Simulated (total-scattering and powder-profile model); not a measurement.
# G(r) of GaPO₄ with X-rays and with neutrons

GaPO₄ in the tetragonal space group I4̄; a = 4.899 Å and c = 7.415 Å (computed by DFT). Both functions were computed from this structure, cut at Q = 25 Å⁻¹.

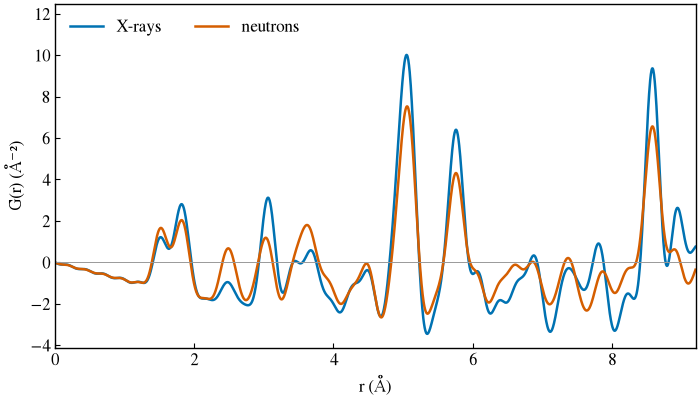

Every pair of atoms contributes at the same distance to both curves, but not with the same weight, since it counts by the product of what both atoms scatter. Ga–Ga pairs, nearest at 4.90 Å, have a weight of 5.69 with X-rays and 1.51 with neutrons (1 would be a pair of average scatterers). X-rays weigh atoms by their electrons (Ga 31, P 15 and O 8), neutrons by nuclear scattering lengths (Ga 7.3 fm, P 5.1 fm and O 5.8 fm). The structure is taken as given: this run doesn't tell whether it is the form that the compound takes at room conditions.
